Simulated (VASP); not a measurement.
# ZnCu2SnSe4: molecular dynamics, part 2 of 3

What do the atoms of ZnCu2SnSe4 do when heated? The start is a computed cell from the Materials Project.

VASP 6.6.1; r2SCAN, no spin polarisation; plane waves and PAW (Sn, Se, Zn, Cu).

So far. Step 2 (Relax the host): The run ended after 5 ionic steps, 0.052 eV below its first step, once forces and stress met EDIFFG = -0.02.

## (3) Molecular dynamics

System of this step: ZnCu2SnSe4. The structure is tetragonal, space group I-4 (No. 82). Conventional cell: a = 5.700 Å, b = 5.700 Å, c = 11.352 Å, α = 90.00°, β = 90.00°, γ = 90.00°. Sn has 4 Se at 2.58 Å nearest. Nearest to Se lie 2 Cu at 2.41 Å and 1 Zn at 2.46 Å and 1 Sn at 2.58 Å. Zn has 4 Se at 2.46 Å nearest. Nearest to Cu lie 4 Se at 2.41 Å. Cu has 4 Se at 2.41 Å nearest. Farther neighbours and most contacts between anions are not listed.

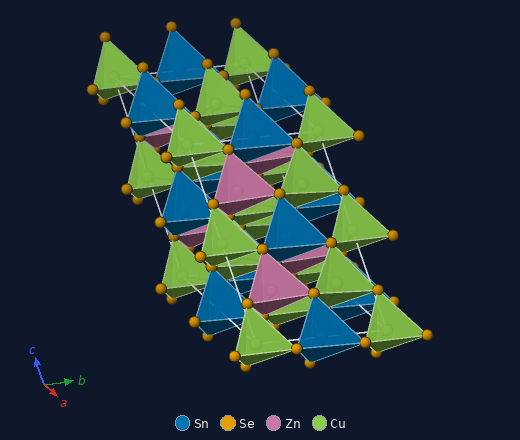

The cell of this step (tin blue, selenium orange, zinc pink, copper green). Some periodic images of atoms are drawn too.

Few k-points, a looser threshold and, at fixed cell, a modest cutoff make many steps affordable, at some cost in the accuracy of forces and more in that of pressure. The electronic smearing is set to the highest ionic temperature of the stage, and to no less than 300 K.

The input, INCAR:

```
SYSTEM = ZnCu2SnSe4
PREC = Normal
ENCUT = 260
EDIFF = 1E-04
NELM = 120
ISMEAR = -1
SIGMA = 0.0517
LREAL = Auto
ALGO = Normal
METAGGA = R2SCAN
LASPH = .TRUE.
NBANDS = 148
LWAVE = .FALSE.
LCHARG = .FALSE.
KPAR = 4
IBRION = 0
NSW = 150
POTIM = 2
TEBEG = 600
TEEND = 600
ISYM = 0
ISIF = 2
NELMIN = 4
MAXMIX = 40
NBLOCK = 1
RANDOM_SEED = 724283 0 0
NWRITE = 1
MDALGO = 1
ANDERSEN_PROB = 0
```

The input, POSCAR:

```
ZnCu2SnSe4
1.0
    0.0000000000      0.0000000000     11.3516051664
    5.6995949826     -5.6995934714      0.0000000000
    5.6995934714      5.6995949826    -11.3516051664
Sn Se Zn Cu
4 16 4 8
Direct
    0.5000000000      0.0000000000      0.0000000000
    0.5000000000      0.0000000000      0.5000000000
    0.0000000000      0.5000000000      0.0000000000
    0.0000000000      0.5000000000      0.5000000000
    0.6262576120      0.2627541826      0.4963997962
    0.6262576120      0.2627541826      0.9963997962
    0.1262576120      0.7627541826      0.4963997962
    0.1262576120      0.7627541826      0.9963997962
    0.6334580194      0.7372458175      0.0036002038
    0.6334580194      0.7372458175      0.5036002037
    0.1334580195      0.2372458175      0.0036002037
    0.1334580195      0.2372458175      0.5036002038
    0.1073880017      0.9963997963      0.2372458174
    0.1073880017      0.9963997963      0.7372458174
    0.6073880017      0.4963997963      0.2372458174
    0.6073880017      0.4963997963      0.7372458174
    0.6328963669      0.0036002037      0.2627541826
    0.6328963668      0.0036002038      0.7627541826
    0.1328963669      0.5036002038      0.2627541826
    0.1328963668      0.5036002038      0.7627541826
    0.5000000000      0.7500000000      0.2500000000
    0.5000000000      0.7500000000      0.7500000000
    0.0000000000      0.2500000000      0.2500000000
    0.0000000000      0.2500000000      0.7500000000
    0.0000000000      0.0000000000      0.0000000000
    0.0000000000      0.0000000000      0.5000000000
    0.5000000000      0.5000000000      0.0000000000
    0.5000000000      0.5000000000      0.5000000000
    0.5000000000      0.2500000000      0.2500000000
    0.5000000000      0.2500000000      0.7500000000
    0.0000000000      0.7500000000      0.2500000000
    0.0000000000      0.7500000000      0.7500000000
```

The input, KPOINTS:

```
Automatic mesh
0
Gamma
2 2 2
0 0 0
```

PAW data sets: Sn, Se, Zn and Cu (PBE family, release 64).

Launch:

```sh
mpirun -np 4 vasp_std
```

The program printed:

```text
[banner, memory and clock lines left out]
running    4 mpi-ranks, on    1 nodes
 distrk:  each k-point on    1 cores,    4 groups
 distr:  one band on    1 cores,    1 groups

 POSCAR found type information on POSCAR SnSeZnCu
 POSCAR found :  4 types and      32 ions
 [... a notice as in an earlier step ...]

 LDA part: xc-table for (None), standard interpolation
 POSCAR, INCAR and KPOINTS ok, starting setup
 FFT: planning ... GRIDC
 FFT: planning ... GRID_SOFT
 FFT: planning ... GRID
 WAVECAR not read
 prediction of wavefunctions initialized - no I/O
 entering main loop
       N       E                     dE             d eps       ncg     rms          rms(c)
DAV:   1     0.131111001070E+04    0.13111E+04   -0.69056E+04  2368   0.105E+03
DAV:   2    -0.250341386906E+03   -0.15615E+04   -0.14984E+04  2412   0.311E+02
DAV:   3    -0.492061502022E+03   -0.24172E+03   -0.23411E+03  2944   0.137E+02
DAV:   4    -0.510383966778E+03   -0.18322E+02   -0.18022E+02  3216   0.400E+01
DAV:   5    -0.510965707739E+03   -0.58174E+00   -0.57973E+00  3176   0.687E+00    0.254E+01
DAV:   6    -0.472878893590E+03    0.38087E+02   -0.16574E+02  3080   0.105E+02    0.212E+01
DAV:   7    -0.464084035012E+03    0.87949E+01   -0.35625E+01  3296   0.707E+01    0.116E+01
DAV:   8    -0.465483406143E+03   -0.13994E+01   -0.23351E+01  3680   0.367E+01    0.875E+00
DAV:   9    -0.464616567130E+03    0.86684E+00   -0.76035E+00  3368   0.250E+01    0.172E+00
DAV:  10    -0.464608886054E+03    0.76811E-02   -0.48288E-01  3232   0.715E+00    0.528E-01
DAV:  11    -0.464617915917E+03   -0.90299E-02   -0.78304E-02  3384   0.269E+00    0.431E-01
DAV:  12    -0.464619050978E+03   -0.11351E-02   -0.10016E-02  3448   0.144E+00    0.170E-01
DAV:  13    -0.464620281871E+03   -0.12309E-02   -0.25120E-03  2968   0.213E-01    0.903E-02
DAV:  14    -0.464620408508E+03   -0.12664E-03   -0.79346E-04  2312   0.396E-01    0.433E-02
DAV:  15    -0.464620381084E+03    0.27424E-04   -0.29703E-04  1760   0.164E-01
      1 T=   600. E= -.46221737E+03 F= -.46462038E+03 E0= -.46460815E+03  EK= 0.24030E+01 SP= 0.00E+00 SK= 0.00E+00
 bond charge predicted
       N       E                     dE             d eps       ncg     rms          rms(c)
DAV:   1    -0.464583793436E+03    0.36615E-01   -0.72004E+00  2412   0.707E+00    0.584E-01
DAV:   2    -0.464610471282E+03   -0.26678E-01   -0.16036E-01  3344   0.150E+00    0.233E-01
DAV:   3    -0.464610120413E+03    0.35087E-03   -0.54679E-03  3192   0.671E-01    0.172E-01
DAV:   4    -0.464610127131E+03   -0.67186E-05   -0.87190E-04  2360   0.526E-01
      2 T=   598. E= -.46221507E+03 F= -.46461013E+03 E0= -.46459761E+03  EK= 0.23951E+01 SP= 0.00E+00 SK= 0.00E+00
[... from here on, the cycles between the ionic steps are left out ...]
      3 T=   592. E= -.46221322E+03 F= -.46458559E+03 E0= -.46457268E+03  EK= 0.23724E+01 SP= 0.00E+00 SK= 0.00E+00
      5 T=   569. E= -.46221350E+03 F= -.46449457E+03 E0= -.46448110E+03  EK= 0.22811E+01 SP= 0.00E+00 SK= 0.00E+00
      7 T=   534. E= -.46221454E+03 F= -.46435288E+03 E0= -.46433887E+03  EK= 0.21383E+01 SP= 0.00E+00 SK= 0.00E+00
      9 T=   488. E= -.46221634E+03 F= -.46417311E+03 E0= -.46415867E+03  EK= 0.19568E+01 SP= 0.00E+00 SK= 0.00E+00
     11 T=   438. E= -.46221731E+03 F= -.46397154E+03 E0= -.46395677E+03  EK= 0.17542E+01 SP= 0.00E+00 SK= 0.00E+00
     13 T=   386. E= -.46221803E+03 F= -.46376598E+03 E0= -.46375106E+03  EK= 0.15480E+01 SP= 0.00E+00 SK= 0.00E+00
     15 T=   338. E= -.46221948E+03 F= -.46357320E+03 E0= -.46355825E+03  EK= 0.13537E+01 SP= 0.00E+00 SK= 0.00E+00
     17 T=   296. E= -.46221969E+03 F= -.46340725E+03 E0= -.46339235E+03  EK= 0.11876E+01 SP= 0.00E+00 SK= 0.00E+00
     19 T=   265. E= -.46221981E+03 F= -.46328001E+03 E0= -.46326525E+03  EK= 0.10602E+01 SP= 0.00E+00 SK= 0.00E+00
     21 T=   244. E= -.46221879E+03 F= -.46319804E+03 E0= -.46318348E+03  EK= 0.97926E+00 SP= 0.00E+00 SK= 0.00E+00
     23 T=   236. E= -.46221783E+03 F= -.46316507E+03 E0= -.46315077E+03  EK= 0.94724E+00 SP= 0.00E+00 SK= 0.00E+00
     25 T=   240. E= -.46221709E+03 F= -.46317860E+03 E0= -.46316463E+03  EK= 0.96151E+00 SP= 0.00E+00 SK= 0.00E+00
     27 T=   252. E= -.46221660E+03 F= -.46322776E+03 E0= -.46321417E+03  EK= 0.10112E+01 SP= 0.00E+00 SK= 0.00E+00
     29 T=   270. E= -.46221621E+03 F= -.46329630E+03 E0= -.46328316E+03  EK= 0.10801E+01 SP= 0.00E+00 SK= 0.00E+00
     31 T=   288. E= -.46221603E+03 F= -.46337090E+03 E0= -.46335827E+03  EK= 0.11549E+01 SP= 0.00E+00 SK= 0.00E+00
     33 T=   306. E= -.46221590E+03 F= -.46344165E+03 E0= -.46342958E+03  EK= 0.12258E+01 SP= 0.00E+00 SK= 0.00E+00
     35 T=   321. E= -.46221643E+03 F= -.46350274E+03 E0= -.46349128E+03  EK= 0.12863E+01 SP= 0.00E+00 SK= 0.00E+00
     37 T=   332. E= -.46221692E+03 F= -.46354633E+03 E0= -.46353553E+03  EK= 0.13294E+01 SP= 0.00E+00 SK= 0.00E+00
     39 T=   337. E= -.46221725E+03 F= -.46356579E+03 E0= -.46355567E+03  EK= 0.13485E+01 SP= 0.00E+00 SK= 0.00E+00
     41 T=   334. E= -.46221757E+03 F= -.46355732E+03 E0= -.46354790E+03  EK= 0.13397E+01 SP= 0.00E+00 SK= 0.00E+00
     43 T=   325. E= -.46221826E+03 F= -.46351997E+03 E0= -.46351128E+03  EK= 0.13017E+01 SP= 0.00E+00 SK= 0.00E+00
     45 T=   308. E= -.46221911E+03 F= -.46345303E+03 E0= -.46344505E+03  EK= 0.12339E+01 SP= 0.00E+00 SK= 0.00E+00
     47 T=   284. E= -.46222009E+03 F= -.46336010E+03 E0= -.46335281E+03  EK= 0.11400E+01 SP= 0.00E+00 SK= 0.00E+00
     49 T=   257. E= -.46222106E+03 F= -.46324915E+03 E0= -.46324249E+03  EK= 0.10281E+01 SP= 0.00E+00 SK= 0.00E+00
     51 T=   226. E= -.46222194E+03 F= -.46312824E+03 E0= -.46312213E+03  EK= 0.90630E+00 SP= 0.00E+00 SK= 0.00E+00
     53 T=   196. E= -.46222282E+03 F= -.46300680E+03 E0= -.46300118E+03  EK= 0.78397E+00 SP= 0.00E+00 SK= 0.00E+00
     55 T=   168. E= -.46222378E+03 F= -.46289548E+03 E0= -.46289028E+03  EK= 0.67170E+00 SP= 0.00E+00 SK= 0.00E+00
     57 T=   145. E= -.46222484E+03 F= -.46280456E+03 E0= -.46279970E+03  EK= 0.57972E+00 SP= 0.00E+00 SK= 0.00E+00
     59 T=   128. E= -.46222594E+03 F= -.46274019E+03 E0= -.46273561E+03  EK= 0.51425E+00 SP= 0.00E+00 SK= 0.00E+00
     61 T=   120. E= -.46222704E+03 F= -.46270612E+03 E0= -.46270175E+03  EK= 0.47908E+00 SP= 0.00E+00 SK= 0.00E+00
     63 T=   118. E= -.46222812E+03 F= -.46270270E+03 E0= -.46269849E+03  EK= 0.47457E+00 SP= 0.00E+00 SK= 0.00E+00
     65 T=   124. E= -.46222920E+03 F= -.46272744E+03 E0= -.46272333E+03  EK= 0.49824E+00 SP= 0.00E+00 SK= 0.00E+00
     67 T=   136. E= -.46223025E+03 F= -.46277527E+03 E0= -.46277122E+03  EK= 0.54502E+00 SP= 0.00E+00 SK= 0.00E+00
     69 T=   152. E= -.46223135E+03 F= -.46283909E+03 E0= -.46283505E+03  EK= 0.60775E+00 SP= 0.00E+00 SK= 0.00E+00
     71 T=   169. E= -.46223229E+03 F= -.46291118E+03 E0= -.46290709E+03  EK= 0.67889E+00 SP= 0.00E+00 SK= 0.00E+00
     73 T=   188. E= -.46223325E+03 F= -.46298488E+03 E0= -.46298070E+03  EK= 0.75162E+00 SP= 0.00E+00 SK= 0.00E+00
     75 T=   204. E= -.46223424E+03 F= -.46305325E+03 E0= -.46304895E+03  EK= 0.81902E+00 SP= 0.00E+00 SK= 0.00E+00
     77 T=   219. E= -.46223487E+03 F= -.46311084E+03 E0= -.46310634E+03  EK= 0.87597E+00 SP= 0.00E+00 SK= 0.00E+00
     79 T=   229. E= -.46223503E+03 F= -.46315458E+03 E0= -.46314984E+03  EK= 0.91955E+00 SP= 0.00E+00 SK= 0.00E+00
     81 T=   237. E= -.46223532E+03 F= -.46318407E+03 E0= -.46317906E+03  EK= 0.94876E+00 SP= 0.00E+00 SK= 0.00E+00
     83 T=   242. E= -.46223554E+03 F= -.46320348E+03 E0= -.46319814E+03  EK= 0.96794E+00 SP= 0.00E+00 SK= 0.00E+00
     85 T=   245. E= -.46223572E+03 F= -.46321572E+03 E0= -.46321001E+03  EK= 0.98000E+00 SP= 0.00E+00 SK= 0.00E+00
     87 T=   246. E= -.46223589E+03 F= -.46322172E+03 E0= -.46321560E+03  EK= 0.98583E+00 SP= 0.00E+00 SK= 0.00E+00
     89 T=   247. E= -.46223614E+03 F= -.46322547E+03 E0= -.46321891E+03  EK= 0.98933E+00 SP= 0.00E+00 SK= 0.00E+00
     91 T=   248. E= -.46223589E+03 F= -.46323117E+03 E0= -.46322414E+03  EK= 0.99528E+00 SP= 0.00E+00 SK= 0.00E+00
     93 T=   252. E= -.46223573E+03 F= -.46324417E+03 E0= -.46323665E+03  EK= 0.10084E+01 SP= 0.00E+00 SK= 0.00E+00
     95 T=   257. E= -.46223572E+03 F= -.46326743E+03 E0= -.46325941E+03  EK= 0.10317E+01 SP= 0.00E+00 SK= 0.00E+00
     97 T=   266. E= -.46223584E+03 F= -.46330024E+03 E0= -.46329174E+03  EK= 0.10644E+01 SP= 0.00E+00 SK= 0.00E+00
     99 T=   276. E= -.46223607E+03 F= -.46334107E+03 E0= -.46333208E+03  EK= 0.11050E+01 SP= 0.00E+00 SK= 0.00E+00
    101 T=   287. E= -.46223642E+03 F= -.46338819E+03 E0= -.46337872E+03  EK= 0.11518E+01 SP= 0.00E+00 SK= 0.00E+00
    103 T=   300. E= -.46223659E+03 F= -.46343892E+03 E0= -.46342898E+03  EK= 0.12023E+01 SP= 0.00E+00 SK= 0.00E+00
    105 T=   313. E= -.46223688E+03 F= -.46349062E+03 E0= -.46348022E+03  EK= 0.12537E+01 SP= 0.00E+00 SK= 0.00E+00
    107 T=   325. E= -.46223707E+03 F= -.46354041E+03 E0= -.46352955E+03  EK= 0.13033E+01 SP= 0.00E+00 SK= 0.00E+00
    109 T=   337. E= -.46223710E+03 F= -.46358732E+03 E0= -.46357601E+03  EK= 0.13502E+01 SP= 0.00E+00 SK= 0.00E+00
    111 T=   347. E= -.46223686E+03 F= -.46362641E+03 E0= -.46361466E+03  EK= 0.13896E+01 SP= 0.00E+00 SK= 0.00E+00
    113 T=   354. E= -.46223608E+03 F= -.46365557E+03 E0= -.46364340E+03  EK= 0.14195E+01 SP= 0.00E+00 SK= 0.00E+00
    115 T=   360. E= -.46223511E+03 F= -.46367848E+03 E0= -.46366594E+03  EK= 0.14434E+01 SP= 0.00E+00 SK= 0.00E+00
    117 T=   365. E= -.46223402E+03 F= -.46369548E+03 E0= -.46368265E+03  EK= 0.14615E+01 SP= 0.00E+00 SK= 0.00E+00
    119 T=   367. E= -.46223255E+03 F= -.46370279E+03 E0= -.46368976E+03  EK= 0.14702E+01 SP= 0.00E+00 SK= 0.00E+00
    121 T=   366. E= -.46223074E+03 F= -.46369860E+03 E0= -.46368549E+03  EK= 0.14679E+01 SP= 0.00E+00 SK= 0.00E+00
    123 T=   363. E= -.46222910E+03 F= -.46368427E+03 E0= -.46367124E+03  EK= 0.14552E+01 SP= 0.00E+00 SK= 0.00E+00
    125 T=   359. E= -.46222774E+03 F= -.46366435E+03 E0= -.46365153E+03  EK= 0.14366E+01 SP= 0.00E+00 SK= 0.00E+00
    127 T=   353. E= -.46222674E+03 F= -.46364298E+03 E0= -.46363051E+03  EK= 0.14162E+01 SP= 0.00E+00 SK= 0.00E+00
    129 T=   348. E= -.46222603E+03 F= -.46362233E+03 E0= -.46361034E+03  EK= 0.13963E+01 SP= 0.00E+00 SK= 0.00E+00
    131 T=   344. E= -.46222583E+03 F= -.46360495E+03 E0= -.46359355E+03  EK= 0.13791E+01 SP= 0.00E+00 SK= 0.00E+00
    133 T=   341. E= -.46222574E+03 F= -.46359273E+03 E0= -.46358199E+03  EK= 0.13670E+01 SP= 0.00E+00 SK= 0.00E+00
    135 T=   340. E= -.46222571E+03 F= -.46358841E+03 E0= -.46357836E+03  EK= 0.13627E+01 SP= 0.00E+00 SK= 0.00E+00
    137 T=   341. E= -.46222583E+03 F= -.46359364E+03 E0= -.46358429E+03  EK= 0.13678E+01 SP= 0.00E+00 SK= 0.00E+00
    139 T=   345. E= -.46222602E+03 F= -.46360687E+03 E0= -.46359820E+03  EK= 0.13808E+01 SP= 0.00E+00 SK= 0.00E+00
    141 T=   349. E= -.46222671E+03 F= -.46362429E+03 E0= -.46361628E+03  EK= 0.13976E+01 SP= 0.00E+00 SK= 0.00E+00
    143 T=   353. E= -.46222773E+03 F= -.46364105E+03 E0= -.46363363E+03  EK= 0.14133E+01 SP= 0.00E+00 SK= 0.00E+00
    145 T=   355. E= -.46222868E+03 F= -.46365125E+03 E0= -.46364438E+03  EK= 0.14226E+01 SP= 0.00E+00 SK= 0.00E+00
    147 T=   354. E= -.46222968E+03 F= -.46365015E+03 E0= -.46364375E+03  EK= 0.14205E+01 SP= 0.00E+00 SK= 0.00E+00
    149 T=   350. E= -.46223037E+03 F= -.46363348E+03 E0= -.46362750E+03  EK= 0.14031E+01 SP= 0.00E+00 SK= 0.00E+00
 bond charge predicted
 prediction of wavefunctions
       N       E                     dE             d eps       ncg     rms          rms(c)
DAV:   1    -0.463618037481E+03    0.15443E-01   -0.14498E-03  1800   0.102E+00    0.205E-02
DAV:   2    -0.463618126696E+03   -0.89216E-04   -0.83148E-04  2656   0.760E-02    0.134E-02
DAV:   3    -0.463618132782E+03   -0.60857E-05   -0.29178E-05  1372   0.247E-02    0.119E-02
DAV:   4    -0.463618134888E+03   -0.21062E-05   -0.10562E-05  1280   0.163E-02
    150 T=   346. E= -.46223047E+03 F= -.46361813E+03 E0= -.46361233E+03  EK= 0.13877E+01 SP= 0.00E+00 SK= 0.00E+00
 bond charge predicted
 prediction of wavefunctions
 wavefunctions rotated
```

Run time: 1.7 h. Hardware: 4 MPI ranks of Intel Xeon 6975P-C (Granite Rapids), shared host; peak memory 3.1 GiB; 6.6 h of CPU time.

From OUTCAR (step 3):

```text
 Found      8 irreducible k-points:

   k-points           NKPTS =      8   k-points in BZ     NKDIM =      8   number of bands    NBANDS=    148

   dimension x,y,z NGX =    48 NGY =   32 NGZ =   56
   dimension x,y,z NGXF=    96 NGYF=   64 NGZF=  112

   ENCUT  =  260.0 eV  19.11 Ry    4.37 a.u.  14.92 10.60 18.30*2*pi/ulx,y,z

   NELECT =     248.0000    total number of electrons

 E-fermi :   3.4691

 k-point     1 :       0.0000    0.0000    0.0000
  band No.  band energies     occupation
    ...
    120       2.9338      1.99994
    121       2.9715      1.99987
    122       3.2616      1.96448
    123       3.2690      1.95914
    124       3.3356      1.85925
    125       3.5722      0.23937
    126       3.8900      0.00058
    127       3.9552      0.00017
    128       4.4951      0.00000
    129       5.0626      0.00000
    ...

 k-point     2 :       0.5000   -0.0000    0.0000
  band No.  band energies     occupation
    ...
    120       2.9049      1.99996
    121       2.9399      1.99993
    122       2.9778      1.99985
    123       3.0299      1.99959
    124       3.0467      1.99943
    125       4.2669      0.00000
    126       4.3168      0.00000
    127       4.4349      0.00000
    128       4.4817      0.00000
    129       5.7330      0.00000
    ...

  Total      -14.8721571    -12.0616620    -13.0479485      1.0617509     -0.6697053     -2.8187101
  in kB      -32.3079498    -26.2024915    -28.3450787      2.3065245     -1.4548531     -6.1233044
  external PRESSURE =     -28.9518400 kB  Pullay stress =       0.0000000 kB

  energy-cutoff  :      260.00
  volume of cell :      737.52
      direct lattice vectors                 reciprocal lattice vectors
     0.000000000  0.000000000 11.351605166     0.087725532  0.087725555  0.088093268
     5.699594983 -5.699593471  0.000000000     0.087725555 -0.087725532  0.000000000
     5.699593471  5.699594983-11.351605166     0.087725532  0.087725555  0.000000000

 POSITION                                       TOTAL-FORCE (eV/Angst)
 -----------------------------------------------------------------------------------
     11.17733      0.01388     -5.73131         0.840480     -0.192495      0.323344
      8.37810     -2.83404      0.02117        -0.060636     -0.079169      0.070561
      2.84962     -2.83250      0.03119         0.260886     -0.057916      0.023391
      5.63452     -0.10937      5.59416         0.152443      0.031018      0.164779
      4.26659      1.37191      1.39765        -0.169300      0.412838      0.695025
      1.49350     -1.38902      7.03348         0.100650     -0.072889      0.101020
      7.24487     -1.43247     -4.22781        -0.195001     -0.414508     -0.164331
      4.39304     -4.35712      1.39742        -0.170296     -0.432185      0.322868
      9.87940      1.43583     -4.06718        -0.091711      0.485510     -0.133118
      6.88920     -1.38122      1.54452         0.696489      0.501925     -0.320851
      1.42213     -1.36823      1.55451        -0.347785      0.062745     -0.071193
      4.37155      1.50651     -4.26165        -0.184300      0.071873      0.493151
      7.05797     -4.32561     -1.62540         0.159781     -0.004308      0.180090
      9.79353     -1.53590     -7.21537         0.761296     -0.308440     -0.252689
      4.07651     -1.48677      4.08399         0.102178      0.093377      0.307855
      7.00179      1.46419     -1.41258         0.345445     -0.287772     -0.573507
      1.51495      1.44535      4.36487        -0.352313      0.258256     -0.479596
      4.40547      4.21144     -1.31770        -0.176272      0.470560     -0.364367
      4.50151     -1.42628     -1.37375        -0.636879      0.170147     -0.602332
      7.22178      1.37191     -7.07797         0.400229      0.176341     -0.234040
      5.66107     -2.91598      2.95360         0.236328     -0.380082     -0.179273
      8.56716     -0.16054     -2.68090        -0.047053      0.529346      0.358563
      3.03708     -0.02069     -2.82522        -0.171402     -0.041522     -0.054311
      5.80499      2.67590      2.87173        -0.426509      0.519603     -0.312183
      0.20843      0.01653     -0.04660        -0.214878     -0.049698      0.067929
      2.98476      2.90870     -5.62303        -0.370564     -0.288958      0.194465
      3.01874     -2.85374      5.66992        -0.325781     -0.162754      0.261990
      5.56761      0.18015     -0.05163         0.469633     -0.293277      0.048250
      2.81421      0.14917      2.75971        -0.148428     -0.110747      0.277026
      5.78909      3.07507     -2.90416        -0.049475     -0.313552      0.032855
      5.69209     -2.65614     -2.99426         0.083442     -0.521718      0.092298
      8.64960     -0.02612     -8.51632        -0.373866      0.184460     -0.447505
 -----------------------------------------------------------------------------------
    total drift:                                0.096834     -0.043994     -0.173838

  FREE ENERGIE OF THE ION-ELECTRON SYSTEM (eV)
  ---------------------------------------------------
  free  energy   TOTEN  =      -463.6181348882 eV

  energy  without entropy=     -463.6065275350  energy(sigma->0) =     -463.61233121

[... 7 further parts left out ...]
```

(Continued in part 3 of 3.)

[Lines on the potential files, build, host, timing and source positions are cut from VASP's logs without a mark.]

[Logs are printed without paths, hosts, clocks, repeated set-up lines and the standing remarks that a program may print on its own settings, such as how far it seeks lower states.]

[Hosts, paths, dates, database ids (printed as entryN), source tags and the programs' standing remarks are cut or masked in the printed files.]

[Runs that stopped without an error message from VASP are left out.]
